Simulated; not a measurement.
# Single-point calculation, with input and output: MgH₃SeO (charge +1)

- system: MgH₃SeO, charge +1
- method: RHF-CCSD(T), frozen core/def2-TZVPP

The geometry comes from this level: PBE0-D4/def2-TZVP.

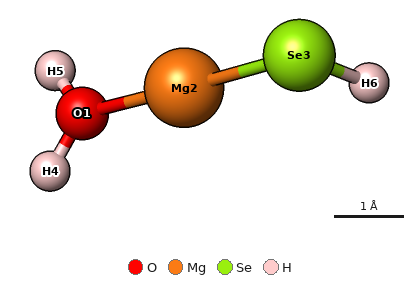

*The structure as given in the input (ball-and-stick view, seen at a tilt; atoms are numbered from 1 in the order of the input). Sticks mark near contacts.*

Bond lengths as drawn: H–O 0.97 Å, H–Se 1.47 Å, Mg–O 1.99 Å and Mg–Se 2.36 Å.

Input
```yaml
crystal:
  periodic: [false, false, false]
  atoms:
    - {symbol: O, position_ang: [-1.674550, -0.009174, -1.351275]}
    - {symbol: Mg, position_ang: [-0.033836, 0.128466, -0.231502]}
    - {symbol: Se, position_ang: [1.872841, 0.204689, 1.154502]}
    - {symbol: H, position_ang: [-1.788277, -0.550387, -2.144954]}
    - {symbol: H, position_ang: [-2.515586, 0.444858, -1.201998]}
    - {symbol: H, position_ang: [2.375269, 1.333809, 0.350955]}
basis:
  gaussian: {orbitals: def2-TZVPP}
total_charge: 1
correlation: {method: ccsd_t}
```

Run on 2 threads of Arm Neoverse V1, 95 GiB of memory available, shared host.

Run as:
```bash
dft run in.yaml --threads 2 --pin off --events-out ev --progress --plain --max-ram 4352MiB
```

Output
```
Functional definition: HF
  name "HF"
  cite "Fock, Z. Phys. 61, 126 (1930) doi:10.1007/BF01340294"
  parent pbe
  exchange = exact_x
  correlation = 0
1038 factors; integrals over basis functions are off by at most 7.1e-4 eV
mean field evaluation 1: about -72811.4424 eV, gradient 5.3e1 eV
mean field evaluation 2: about -72811.5242 eV, gradient 5.3e1 eV
mean field evaluation 4: about -72816.2799 eV, gradient 2.2e0 eV
mean field evaluation 8: about -72816.3211 eV, gradient 3.1e-1 eV
mean field evaluation 16: about -72816.3220 eV, gradient 1.8e-6 eV
mean field -72816.32200541 eV, -2675.9504770231 hartree, gradient 1.8e-6 eV, S^2 0.000000; 0 other end points of the search recorded, 0 dependent functions left out
11 core orbitals not correlated: weight in the atoms' cores, before any rotation towards them, 1.000 or more for the frozen orbitals, at most 0.000 for the correlated occupied ones
reference -72816.32200541 eV, -2675.9504770231 hartree; 17, 17 occupied and 125, 125 virtual orbitals, 1038 factors
second order -19.33690632 eV of doubles, -0.00000000 eV of singles
cycle   1  -19.46840846 eV  change   -1.3e-1 eV  update   7.3e-2
cycle   2  -19.83601514 eV  change   -3.7e-1 eV  update   2.1e-2
cycle   3  -19.88380618 eV  change   -4.8e-2 eV  update   1.1e-2
cycle   4  -19.87422513 eV  change    9.6e-3 eV  update   3.4e-3
cycle   5  -19.87427369 eV  change   -4.9e-5 eV  update   1.7e-3
cycle   6  -19.87440838 eV  change   -1.3e-4 eV  update   5.0e-4
cycle   7  -19.87418723 eV  change    2.2e-4 eV  update   1.8e-4
cycle   8  -19.87420370 eV  change   -1.6e-5 eV  update   6.2e-5
cycle   9  -19.87422870 eV  change   -2.5e-5 eV  update   2.8e-5
```

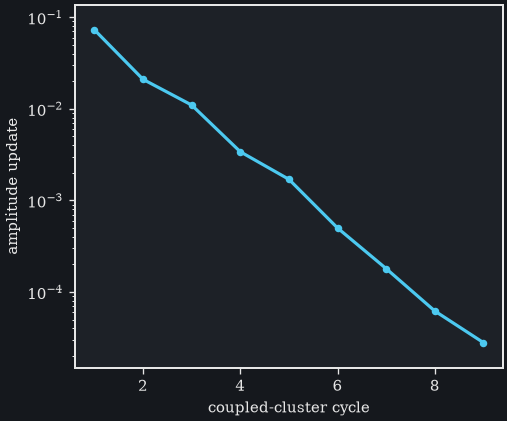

*Convergence of the coupled-cluster equations: amplitude update against the coupled-cluster cycle.*

The residual falls at every step.

```
perturbative correction -0.54849195 eV, -0.0201567075 hartree
Total energy: -72836.74472607 eV, -2676.7009981641 hartree
```

Results in brief

```csv
quantity,value
outcome,converged
total energy,−72836.7447 eV
mean-field energy,−72816.3220 eV
CCSD correlation,−19.8742 eV
(T) correction,−0.5485 eV
T1 diagnostic,0.008
SCF solution under orbital rotations,stable
wall time,57 s (CPU time 1.9 min)
peak memory,1.2 GiB
```
